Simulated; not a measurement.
## Single-point calculation of CH2O2Se

- system: CH2O2Se, SMILES O=C=O.[SeH2]
- method: RKS wB97M-V/def2-SVP

The geometry is a complex of two molecules. The geometry comes from this level: PBE0-D4/def2-TZVP.

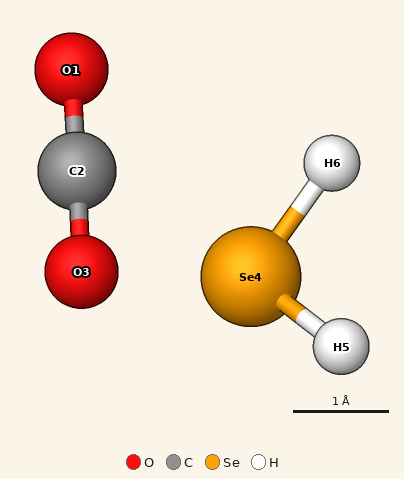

Fig. 1: The input geometry (ball-and-stick view, seen at a tilt; atoms are numbered from 1 in the order of the input).

Input
```yaml
crystal:
  periodic: [false, false, false]
  atoms:
    - {symbol: O, position_ang: [1.025580, -0.081057, -1.906162]}
    - {symbol: C, position_ang: [-0.101677, 0.160774, -1.809788]}
    - {symbol: O, position_ang: [-1.228877, 0.410457, -1.735288]}
    - {symbol: Se, position_ang: [-0.052906, -0.795379, 1.608620]}
    - {symbol: H, position_ang: [-0.843346, 0.376990, 1.998871]}
    - {symbol: H, position_ang: [1.201126, -0.071683, 1.843647]}
basis:
  gaussian: {orbitals: def2-SVP}
hamiltonian: {xc: {name: wB97M-V}}
```

Command:
```bash
dft run in.yaml --threads 4 --pin off --events-out ev --progress --plain --max-ram 9574MiB
```

Output
```
Functional definition: wB97M-V
  name "wB97M-V"
  cite "Mardirossian & Head-Gordon, J. Chem. Phys. 144, 214110 (2016) doi:10.1063/1.4952647"
  cite "Becke, J. Chem. Phys. 107, 8554 (1997) doi:10.1063/1.475007"
  cite "Vydrov & Van Voorhis, J. Chem. Phys. 133, 244103 (2010) doi:10.1063/1.3521275"
  # Of w^i u^j: cxij and so on, Table III.
  parameter omega = 0.3/bohr
  parameter cx = 0.15
  parameter cx01 = 1.007
  parameter cx10 = 0.259
  parameter css00 = 0.443
  parameter css04 = -1.437
  parameter css10 = -4.535
  parameter css20 = -3.390
  parameter css43 = 4.278
  parameter cos00 = 1.000
  parameter cos10 = 1.358
  parameter cos20 = 2.924
  parameter cos21 = -8.812
  parameter cos60 = -1.390
  parameter cos61 = 9.142
  parameter b = 6.0
  parameter c = 0.01
  gx(w, u) = 1 - cx + cx01*u + cx10*w
  gss(w, u) = css00 + css04*u^4 + css10*w + css20*w^2 + css43*w^4*u^3
  gos(w, u) = cos00 + cos10*w + (cos20 + cos21*u)*w^2 + (cos60 + cos61*u)*w^6
  exchange = spin_sum(e_x_unif_sr(omega)*gx(b97_w, b97_u_x)) + cx*exact_x_sr(omega) + exact_x_lr(omega)
  correlation = spin_sum(e_c_pw_mod_same_spin*gss(b97_w, b97_u_same))
      + integral(e_c_pw_mod_opposite_spin*gos(b97_w_opposite, b97_u_opposite)) + vv10(b, c)
814 factors; integrals over basis functions are off by at most 1.2e-3 eV
164 factors; integrals over basis functions are off by at most 1.3e-5 eV
mean field evaluation 1: about -70493.2345 eV, gradient 4.4e1 eV
mean field evaluation 2: about -70492.5672 eV, gradient 5.1e1 eV
mean field evaluation 4: about -70496.6537 eV, gradient 6.4e-1 eV
mean field evaluation 8: about -70496.7242 eV, gradient 6.1e-2 eV
mean field evaluation 16: about -70496.7243 eV, gradient 7.5e-5 eV
mean field -70496.72425724 eV, -2590.7068320575 hartree, gradient 7.5e-5 eV, S^2 0.000000; 0 other end points of the search recorded, 0 dependent functions left out
reference -70496.72428682 eV, -2590.7068331447 hartree; 29, 29 occupied and 55, 55 virtual orbitals, 814 factors
Total energy: -70496.72428682 eV, -2590.7068331447 hartree
```

Results in brief

| quantity | value |
| --- | --- |
| outcome | converged |
| total energy | −70496.7243 eV |
| SCF solution under orbital rotations | stable |
| hardware | 4 threads of Intel Xeon, 31 GiB of memory available, shared host |
| wall time | 1.6 s (CPU time 5.5 s) |
| peak memory | 0.43 GiB |
